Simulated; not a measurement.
# CuI: reflectivity and absorption

Marshite (CuI) in the cubic space group F4̄3m; a = 6.063 Å. The response was computed with LDA, for independent particles, on a mesh of 8 × 8 × 8 k-points, with Gaussian lines of 0.25 eV full width. The curves follow from the dielectric function.

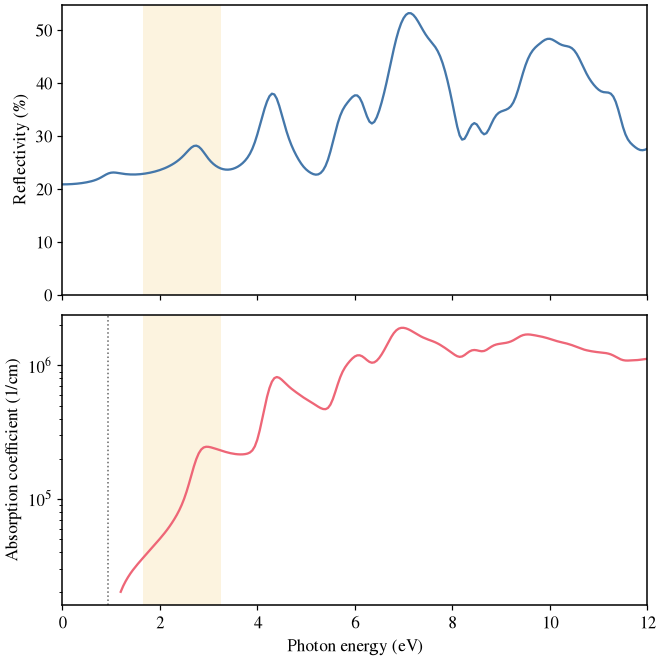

At normal incidence a surface in air reflects 20.9 % of light far below the gap, as long as the ions hold still. In the range shown reflectivity peaks at 7.1 eV with 53 %. The dotted line marks the smallest vertical gap on the mesh, 0.94 eV. The absorption curve is drawn from 1.2 eV on, since nearer the gap the width of the lines shapes it. At 2.0 eV the coefficient is 50000 per cm, so the intensity falls to 1/e within 199 nm. Visible light is shaded.

Small bumps, above all near the onset, can be left over from the k-mesh. Excitons are missing, so measured absorption is stronger near its onset. Local fields are left out too. LDA as a rule gives too small a gap, while the missing spin–orbit coupling, sizeable for I, as a rule widens it.

Measured cost: 14 s on 4 threads of Arm Neoverse V1, shared host (SCF and optical response, LDA, CuI, 2 atoms, k-mesh 6×6×6, cutoff 420 eV, dense mesh 8×8×8).
